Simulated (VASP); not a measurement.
## GW on InAs

How does the gap of InAs change from the starting functional to GW? The cell is of the zinc-blende type, one of the forms listed for this formula. The start is a cell from a database of measured crystal structures.

Calculated with VASP 6.6.1; PBE; plane waves and PAW (In_d_GW, As_GW), in the first sound run; inputs show where later runs differ.

The database entry behind the starting cell differs from later determinations by our own check (about 0.4 % short), so it need not match the best structure at ambient conditions.

### Step 1. Set-up

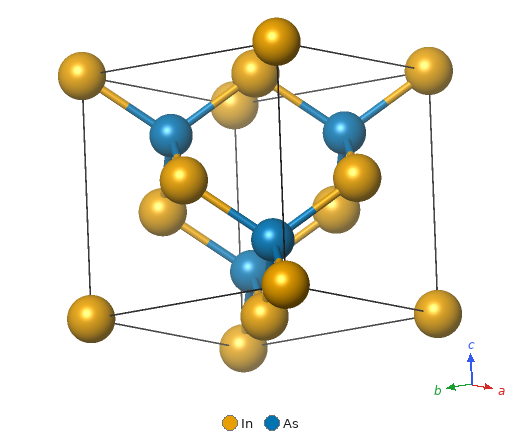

Start, viewed from a free direction; indium orange, arsenic blue. This picture shows the conventional cell, with its axes. Bonds to atoms that aren't drawn are left out. Some periodic images of atoms are drawn too.

As a file:

```cif
data_structure
_symmetry_space_group_name_H-M 'P 1'
_symmetry_Int_Tables_number 1
_cell_length_a 4.2681
_cell_length_b 4.2681
_cell_length_c 4.2681
_cell_angle_alpha 60.000
_cell_angle_beta 60.000
_cell_angle_gamma 60.000
_cell_volume 54.98
loop_
_atom_site_label
_atom_site_type_symbol
_atom_site_fract_x
_atom_site_fract_y
_atom_site_fract_z
_atom_site_occupancy
In1 In 0.00000 0.00000 0.00000 1
As2 As 0.75000 0.75000 0.75000 1
```

### Step 2. Ground state

The orbitals come from a self-consistent PBE run with a tight EDIFF and a narrow smearing. KPOINTS_OPT adds the bands along a path, which shows whether the mesh holds the band edges.

INCAR reads:

```
SYSTEM = InAs
PREC = Accurate
ENCUT = 300
EDIFF = 1E-08
NELM = 100
ISMEAR = 0
SIGMA = 0.01
LREAL = .FALSE.
ALGO = Normal
GGA = PE
NBANDS = 15
LORBIT = 11
LWAVE = .TRUE.
LCHARG = .FALSE.
KPAR = 4
```

POSCAR reads:

```
InAs
1.0
    0.0000000000      3.0180000000      3.0180000000
    3.0180000000      0.0000000000      3.0180000000
    3.0180000000      3.0180000000      0.0000000000
In As
1 1
Direct
    0.0000000000      0.0000000000      0.0000000000
    0.7500000000      0.7500000000      0.7500000000
```

KPOINTS reads:

```
Automatic mesh
0
Gamma
6 6 6
0 0 0
```

KPOINTS_OPT reads:

```
Line mode
12
Line-mode
Reciprocal
  0.00000000   0.00000000   0.00000000 GAMMA
  0.50000000   0.00000000   0.50000000 X

  0.50000000   0.00000000   0.50000000 X
  0.50000000   0.25000000   0.75000000 W

  0.50000000   0.25000000   0.75000000 W
  0.37500000   0.37500000   0.75000000 K

  0.37500000   0.37500000   0.75000000 K
  0.00000000   0.00000000   0.00000000 GAMMA

  0.00000000   0.00000000   0.00000000 GAMMA
  0.50000000   0.50000000   0.50000000 L

  0.50000000   0.50000000   0.50000000 L
  0.62500000   0.25000000   0.62500000 U

  0.62500000   0.25000000   0.62500000 U
  0.50000000   0.25000000   0.75000000 W

  0.50000000   0.25000000   0.75000000 W
  0.50000000   0.50000000   0.50000000 L

  0.50000000   0.50000000   0.50000000 L
  0.37500000   0.37500000   0.75000000 K

  0.62500000   0.25000000   0.62500000 U
  0.50000000   0.00000000   0.50000000 X
```

The projector-augmented-wave data sets are In_d_GW and As_GW (PBE family, release 64).

Launch:

```sh
mpirun -np 4 vasp_std
```

The program printed:

```text
[banner, memory and clock lines left out]
running    4 mpi-ranks, on    1 nodes
 distrk:  each k-point on    1 cores,    4 groups
 distr:  one band on    1 cores,    1 groups

 POSCAR found type information on POSCAR InAs
 POSCAR found :  2 types and       2 ions
 LDA part: xc-table for (Slater+PW92), standard interpolation
 POSCAR, INCAR and KPOINTS ok, starting setup
 FFT: planning ... GRIDC
 FFT: planning ... GRID_SOFT
 FFT: planning ... GRID
 WAVECAR not read
 entering main loop
       N       E                     dE             d eps       ncg     rms          rms(c)
DAV:   1     0.116314699232E+03    0.11631E+03   -0.59994E+03   593   0.167E+03
DAV:   2     0.335167670186E+01   -0.11296E+03   -0.10600E+03   761   0.445E+02
DAV:   3    -0.761303916771E+01   -0.10965E+02   -0.10929E+02   784   0.121E+02
DAV:   4    -0.787988083828E+01   -0.26684E+00   -0.26679E+00   724   0.195E+01
DAV:   5    -0.789489929739E+01   -0.15018E-01   -0.15018E-01   822   0.432E+00    0.516E+00
DAV:   6    -0.763013777194E+01    0.26476E+00   -0.39614E-01   817   0.230E+01    0.287E+00
DAV:   7    -0.760392749726E+01    0.26210E-01   -0.13570E-01   856   0.466E+00    0.103E+00
DAV:   8    -0.760547437072E+01   -0.15469E-02   -0.12294E-02   696   0.341E+00    0.124E-01
DAV:   9    -0.760581402927E+01   -0.33966E-03   -0.12495E-03   801   0.128E+00    0.551E-02
DAV:  10    -0.760590456434E+01   -0.90535E-04   -0.89055E-05   768   0.117E-01    0.150E-02
DAV:  11    -0.760594950945E+01   -0.44945E-04   -0.55446E-05   648   0.850E-02    0.928E-03
DAV:  12    -0.760594943306E+01    0.76396E-07   -0.21591E-06   733   0.213E-02    0.225E-03
DAV:  13    -0.760594976457E+01   -0.33151E-06   -0.57577E-07   655   0.845E-03    0.512E-04
DAV:  14    -0.760594976754E+01   -0.29690E-08   -0.28026E-08   668   0.245E-03
   1 F= -.76059498E+01 E0= -.76059141E+01  d E =-.714177E-04
 Start KPOINTS_OPT (optional k-point list driver)
k-point batch [1-16\120]
       N       E                     dE             ncg
DAV:   1     0.257260154536E+03   -0.44187E+04      550
DAV:   2    -0.162898160184E+04   -0.18862E+04      722
DAV:   3    -0.183565310585E+04   -0.20667E+03      811
DAV:   4    -0.184533664882E+04   -0.96835E+01      680
DAV:   5    -0.184572840381E+04   -0.39175E+00      850
DAV:   6    -0.184574986010E+04   -0.21456E-01      689
DAV:   7    -0.184575012357E+04   -0.26346E-03      826
DAV:   8    -0.184575013123E+04   -0.76679E-05      703
DAV:   9    -0.184575013166E+04   -0.42437E-06      788
DAV:  10    -0.184575013168E+04   -0.17526E-07      510
DAV:  11    -0.184575013168E+04   -0.39063E-09      528
[...]
k-point batch [113-120\120]
       N       E                     dE             ncg
DAV:   1     0.379027762379E+04   -0.36715E+04      289
DAV:   2     0.289483219819E+04   -0.89545E+03      372
DAV:   3     0.280976863033E+04   -0.85064E+02      387
DAV:   4     0.280541349852E+04   -0.43551E+01      372
DAV:   5     0.280524604378E+04   -0.16745E+00      388
DAV:   6     0.280523712409E+04   -0.89197E-02      402
DAV:   7     0.280523692991E+04   -0.19418E-03      365
DAV:   8     0.280523691584E+04   -0.14074E-04      417
DAV:   9     0.280523691474E+04   -0.10948E-05      374
DAV:  10     0.280523691463E+04   -0.11020E-06      369
DAV:  11     0.280523691462E+04   -0.96989E-08      285
 writing wavefunctions
```

Run time: 23 s. Hardware: 4 MPI ranks of AMD EPYC 7R43, shared host; peak memory 0.46 GiB.

The logs omit lines about the potential files and the build; timing stands in the text.

From OUTCAR (step 2):

```text
ion  position               nearest neighbor table
   1  0.000  0.000  0.000-   2 2.61   2 2.61   2 2.61   2 2.61
   2  0.750  0.750  0.750-   1 2.61   1 2.61   1 2.61   1 2.61

  LATTYP: Found a face centered cubic cell.
 ALAT       =     6.0360000000

 Subroutine GETGRP returns: Found 24 space group operations
 (whereof 24 operations were pure point group operations)

The static configuration has the point symmetry T_d .

 Found     16 irreducible k-points:

   k-points           NKPTS =     16   k-points in BZ     NKDIM =     16   number of bands    NBANDS=     15

   dimension x,y,z NGX =    24 NGY =   24 NGZ =   24
   dimension x,y,z NGXF=    48 NGYF=   48 NGZF=   48

   ENCUT  =  300.0 eV  22.05 Ry    4.70 a.u.   6.03  6.03  6.03*2*pi/ulx,y,z

   NELECT =      18.0000    total number of electrons

 k-points in reciprocal lattice and weights: Automatic mesh
   0.00000000  0.00000000  0.00000000       0.005
   0.16666667  0.00000000  0.00000000       0.037
   0.33333333  0.00000000  0.00000000       0.037
   0.50000000  0.00000000  0.00000000       0.019
   0.16666667  0.16666667  0.00000000       0.028
   0.33333333  0.16666667  0.00000000       0.111
   0.50000000  0.16666667  0.00000000       0.111
  -0.33333333  0.16666667  0.00000000       0.111
  -0.16666667  0.16666667  0.00000000       0.056
[...]
-0.33333333  0.33333333  0.16666667       0.111
  -0.33333333  0.50000000  0.16666667       0.056

 average (electrostatic) potential at core
       1 -74.8698       2 -50.5579

 E-fermi :   3.5551

 k-point     1 :       0.0000    0.0000    0.0000
  band No.  band energies     occupation
    ...
      6      -8.3513      2.00000
      7       3.3665      2.00000
      8       3.5521      1.33338
      9       3.5521      1.33338
     10       3.5521      1.33324
     11       7.4533      0.00000
     12       7.4533      0.00000
     13       7.4533      0.00000
     14      11.0695      0.00000
     15      13.2479      0.00000

 k-point     2 :       0.1667    0.0000    0.0000
  band No.  band energies     occupation
    ...
      5     -10.7133      2.00000
      6      -8.0656      2.00000
      7       1.0400      2.00000
      8       3.2348      2.00000
      9       3.2348      2.00000
     10       4.8036      0.00000
     11       7.8714      0.00000
     12       7.9005      0.00000
     13       7.9005      0.00000
     14      12.1482      0.00000
    ...

 k-point     3 :       0.3333    0.0000    0.0000
  band No.  band energies     occupation
    ...
      5     -10.7094      2.00000
      6      -7.3544      2.00000
      7      -1.2085      2.00000
      8       2.7511      2.00000
      9       2.7511      2.00000
     10       4.6620      0.00000
     11       8.2664      0.00000
     12       8.2664      0.00000
     13       9.7139      0.00000
     14      11.7109      0.00000
    ...

  Total        1.4359285      1.4359285      1.4359285     -0.0000000      0.0000000     -0.0000000
  in kB       41.8461678     41.8461678     41.8461678     -0.0000000      0.0000000     -0.0000000
  external PRESSURE =      41.8461678 kB  Pullay stress =       0.0000000 kB

  energy-cutoff  :      300.00
  volume of cell :       54.98
      direct lattice vectors                 reciprocal lattice vectors
     0.000000000  3.018000000  3.018000000    -0.165672631  0.165672631  0.165672631
     3.018000000  0.000000000  3.018000000     0.165672631 -0.165672631  0.165672631
     3.018000000  3.018000000  0.000000000     0.165672631  0.165672631 -0.165672631

 POSITION                                       TOTAL-FORCE (eV/Angst)
 -----------------------------------------------------------------------------------
      0.00000      0.00000      0.00000        -0.000000     -0.000000     -0.000000
      4.52700      4.52700      4.52700         0.000000      0.000000      0.000000
 -----------------------------------------------------------------------------------
    total drift:                                0.000001      0.000001      0.000001

  FREE ENERGIE OF THE ION-ELECTRON SYSTEM (eV)
  ---------------------------------------------------
  free  energy   TOTEN  =        -7.6059497675 eV

  energy  without entropy=       -7.6058783498  energy(sigma->0) =       -7.60591406

 total charge
# of ion       s       p       d       f       tot
--------------------------------------------------
    1        0.812   0.685  10.041   0.016  11.554
    2        1.204   1.552   0.022   0.000   2.779
--------------------------------------------------
tot          2.016   2.238  10.063   0.016  14.333

[... 3 further parts left out ...]
```

The k-mesh is coarse for a metal.

Numbers from this step:

```yaml
free_energy_toten: -7.606 eV
fermi_energy: 3.555 eV
pressure: 4.185 GPa
```

The highest empty bands on the path are converged less tightly, to about 0.1 eV. Electronic bands along the path, in eV, zero at the Fermi level; # counts the bands kept:

```
    point     #1     #2     #3    #4    #5    #6    #7
        Γ  -0.19   0.00   0.00  0.00  3.90  3.90  3.90
        X  -5.87  -2.35  -2.35  1.53  2.05  9.21  9.29
        W  -5.73  -2.98  -2.90  4.22  4.29  5.00  6.07
        K  -5.74  -3.30  -1.97  2.10  4.27  7.32  7.42
        Γ  -0.19   0.00   0.00  0.00  3.90  3.90  3.90
        L  -5.80  -1.00  -1.00  0.95  4.67  4.67  6.86
        U  -5.74  -3.30  -1.97  2.10  4.27  7.32  7.42
        W  -5.73  -2.98  -2.90  4.22  4.29  5.00  6.07
        L  -5.80  -1.00  -1.00  0.95  4.67  4.67  6.86
        K  -5.74  -3.30  -1.97  2.10  4.27  7.32  7.42
jump to U  -5.74  -3.30  -1.97  2.10  4.27  7.32  7.42
        X  -5.87  -2.35  -2.35  1.53  2.05  9.21  9.29
```

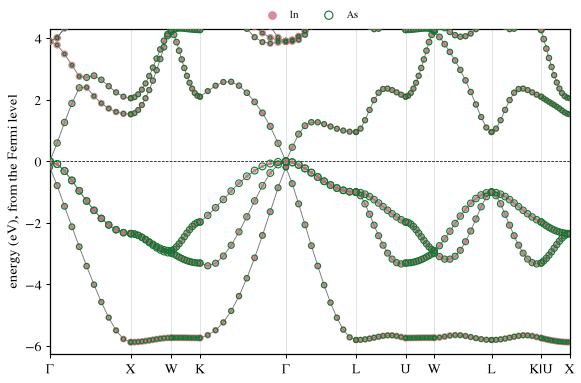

Electronic bands along the path; dots are coloured as in the legend, and their area grows with the weight.

Of the bands kept, 1 crosses the Fermi level on this path.

### Step 3. Orbitals for a start with a gap

A hybrid converges faster from good orbitals, so a cheap PBE run writes WAVECAR first.

Edit INCAR of step 2 so:

```diff
@@ -3,3 +3,3 @@
 ENCUT = 300
-EDIFF = 1E-08
+EDIFF = 1E-05
 NELM = 100
```

POSCAR is that of step 2.

KPOINTS is that of step 2.

Launch:

```sh
mpirun -np 4 vasp_std
```

The program printed:

```text
[... set-up lines as in an earlier step ...]
 entering main loop
       N       E                     dE             d eps       ncg     rms          rms(c)
[... 11 cycles as in an earlier step ...]
DAV:  12    -0.760594938446E+01    0.12500E-06   -0.16755E-06   541   0.213E-02
   1 F= -.76059494E+01 E0= -.76059137E+01  d E =-.714177E-04
 writing wavefunctions
```

Elapsed: 3.8 s, on 4 MPI ranks; peak memory 0.43 GiB; 12 s of CPU time.

From OUTCAR (step 3):

```text
The static configuration has the point symmetry T_d .

 Found     16 irreducible k-points:

   NELECT =      18.0000    total number of electrons

 E-fermi :   3.5551

 k-point     1 :       0.0000    0.0000    0.0000
  band No.  band energies     occupation
    ...
      6      -8.3514      2.00000
      7       3.3663      2.00000
      8       3.5520      1.33338
      9       3.5520      1.33338
     10       3.5520      1.33323
     11       7.4534      0.00000
     12       7.4534      0.00000
     13       7.4534      0.00000
     14      11.0685      0.00000
     15      13.2480      0.00000

 k-point     2 :       0.1667    0.0000    0.0000
  band No.  band energies     occupation
    ...
      5     -10.7135      2.00000
      6      -8.0656      2.00000
      7       1.0399      2.00000
      8       3.2348      2.00000
      9       3.2348      2.00000
     10       4.8034      0.00000
     11       7.8711      0.00000
     12       7.9005      0.00000
     13       7.9005      0.00000
     14      12.1479      0.00000
    ...

  Total        1.4408212      1.4408212      1.4408212      0.0000000      0.0000000      0.0000000
  in kB       41.9887514     41.9887514     41.9887514      0.0000000      0.0000000      0.0000000
  external PRESSURE =      41.9887514 kB  Pullay stress =       0.0000000 kB

 POSITION                                       TOTAL-FORCE (eV/Angst)
 -----------------------------------------------------------------------------------
      0.00000      0.00000      0.00000        -0.000000      0.000000     -0.000000
      4.52700      4.52700      4.52700         0.000000     -0.000000      0.000000
 -----------------------------------------------------------------------------------
    total drift:                                0.000001      0.000001      0.000001

  FREE ENERGIE OF THE ION-ELECTRON SYSTEM (eV)
  ---------------------------------------------------
  free  energy   TOTEN  =        -7.6059493845 eV

  energy  without entropy=       -7.6058779667  energy(sigma->0) =       -7.60591368

[... 9 parts as in an earlier step ...]

[... 5 further parts left out ...]
```

Numbers from this step:

* pressure: 4.199 GPa

The run ends at a pressure of 4.20 GPa.

### Step 4. A start with a gap

This step: HSE06; plane waves and PAW (In_d_GW, As_GW) (VASP 6.6.1).

The start has no gap on this mesh, and GW would treat it as a metal, so HSE06 supplies the orbitals. EDIFF is tight for accurate orbitals, and a narrow smearing avoids fractional occupations.

INCAR reads:

```
SYSTEM = InAs
PREC = Accurate
ENCUT = 300
EDIFF = 1E-08
NELM = 100
ISMEAR = 0
SIGMA = 0.01
LREAL = .FALSE.
ALGO = Normal
LHFCALC = .TRUE.
AEXX = 0.25
GGA = PE
HFSCREEN = 0.2
LASPH = .TRUE.
NBANDS = 15
PRECFOCK = Fast
LORBIT = 11
LWAVE = .TRUE.
LCHARG = .FALSE.
KPAR = 4
```

POSCAR is that of step 3.

KPOINTS is that of step 3.

The WAVECAR or CHGCAR of an earlier step is read.

Launch:

```sh
mpirun -np 4 vasp_std
```

The program printed:

```text
[banner, memory and clock lines left out]
running    4 mpi-ranks, on    1 nodes
 distrk:  each k-point on    1 cores,    4 groups
 distr:  one band on    1 cores,    1 groups

 POSCAR found type information on POSCAR InAs
 POSCAR found :  2 types and       2 ions
 LDA part: xc-table for (Slater+PW92), standard interpolation
 found WAVECAR, reading the header
 POSCAR, INCAR and KPOINTS ok, starting setup
 FFT: planning ... GRIDC
 FFT: planning ... GRID_SOFT
 FFT: planning ... GRID
 reading WAVECAR
 the WAVECAR file was read successfully
 initial charge from wavefunction
 entering main loop
       N       E                     dE             d eps       ncg     rms          rms(c)
DAV:   1    -0.914179509351E+01   -0.91418E+01   -0.31910E-01   720   0.156E+01    0.602E-01
DAV:   2    -0.914788470219E+01   -0.60896E-02   -0.23677E-02   832   0.269E+00    0.529E-01
DAV:   3    -0.914707919540E+01    0.80551E-03   -0.16023E-03   788   0.139E+00    0.300E-01
DAV:   4    -0.914680129676E+01    0.27790E-03   -0.24355E-04   714   0.457E-01    0.170E-01
DAV:   5    -0.914673124913E+01    0.70048E-04   -0.66676E-05   686   0.178E-01    0.994E-02
DAV:   6    -0.914670933962E+01    0.21910E-04   -0.11346E-05   739   0.753E-02    0.597E-02
DAV:   7    -0.914670099916E+01    0.83405E-05   -0.28938E-06   772   0.335E-02    0.360E-02
DAV:   8    -0.914669804526E+01    0.29539E-05   -0.12286E-06   787   0.153E-02    0.215E-02
DAV:   9    -0.914669715928E+01    0.88598E-06   -0.46135E-07   827   0.786E-03    0.129E-02
DAV:  10    -0.914669693950E+01    0.21978E-06   -0.16164E-07   829   0.459E-03    0.782E-03
DAV:  11    -0.914669683766E+01    0.10185E-06   -0.58406E-08   790   0.290E-03    0.471E-03
DAV:  12    -0.914669682472E+01    0.12933E-07   -0.21961E-08   677   0.187E-03    0.285E-03
DAV:  13    -0.914669683774E+01   -0.13013E-07   -0.74896E-09   492   0.131E-03    0.171E-03
DAV:  14    -0.914669684527E+01   -0.75365E-08   -0.62791E-09   443   0.101E-03
   1 F= -.91466968E+01 E0= -.91466968E+01  d E =-.423571E-35
 writing wavefunctions
```

Elapsed: 9.6 min, on 4 MPI ranks; peak memory 0.81 GiB; 38 min of CPU time.

OUTCAR, selected parts (step 4):

```text
The static configuration has the point symmetry T_d .

 Found     16 irreducible k-points:

   k-points           NKPTS =     16   k-points in BZ     NKDIM =    216   number of bands    NBANDS=     15

   NELECT =      18.0000    total number of electrons

  exchange ACFDT corr.  =         0.00000000  see jH, gK, PRB 81, 115126

 E-fermi :   3.2216

 k-point     1 :       0.0000    0.0000    0.0000
  band No.  band energies     occupation
    ...
      5     -12.8599      2.00000
      6      -9.9359      2.00000
      7       3.1368      2.00000
      8       3.1368      2.00000
      9       3.1368      2.00000
     10       3.6789      0.00000
     11       7.8172      0.00000
     12       7.8172      0.00000
     13       7.8172      0.00000
     14      11.6042      0.00000
    ...

 k-point     2 :       0.1667    0.0000    0.0000
  band No.  band energies     occupation
    ...
      5     -12.8599      2.00000
      6      -9.6264      2.00000
      7       0.5737      2.00000
      8       2.7984      2.00000
      9       2.7984      2.00000
     10       5.0784      0.00000
     11       8.2452      0.00000
     12       8.2965      0.00000
     13       8.2965      0.00000
     14      12.6164      0.00000
    ...

 POSITION                                       TOTAL-FORCE (eV/Angst)
 -----------------------------------------------------------------------------------
      0.00000      0.00000      0.00000         0.000000      0.000000      0.000000
      4.52700      4.52700      4.52700        -0.000000     -0.000000     -0.000000
 -----------------------------------------------------------------------------------
    total drift:                               -0.000015     -0.000007     -0.000009

  FREE ENERGIE OF THE ION-ELECTRON SYSTEM (eV)
  ---------------------------------------------------
  free  energy   TOTEN  =        -9.1466968453 eV

  energy  without entropy=       -9.1466968453  energy(sigma->0) =       -9.14669685

 total charge
# of ion       s       p       d       f       tot
--------------------------------------------------
    1        0.799   0.685  10.052   0.017  11.553
    2        1.184   1.586   0.023   0.000   2.793
--------------------------------------------------
tot          1.984   2.271  10.074   0.017  14.346

[... 7 parts as in an earlier step ...]

[... 5 further parts left out ...]
```

The gap is read on the k-mesh alone, so it is an upper bound where the band edges lie off the mesh. The PAW data sets were made with PBE, which is usual practice but a small mismatch for other functionals.

This step gave:

```yaml
free_energy_toten: -9.147 eV
fermi_energy: 3.222 eV
gap_on_the_k_mesh: 0.5421 eV
least_direct_gap_on_the_k_mesh: 0.5421 eV
```

[end of part 1 of 5]

[Lines on the potential files, build, host, timing and source positions are cut from VASP's logs without a mark.]

[Logs are printed without paths, hosts, clocks, repeated set-up lines and the standing remarks that a program may print on its own settings, such as how far it seeks lower states.]

[Hosts, paths, dates, database ids (printed as entryN), source tags and the programs' standing remarks are cut or masked in the printed files.]

[Pressures printed for these runs are not shown converged in the cutoff: they can be off by several GPa and have the wrong sign.]

[In band tables of VASP the shares of atoms and orbitals are scaled to a sum of 1 inside the atoms' spheres.]
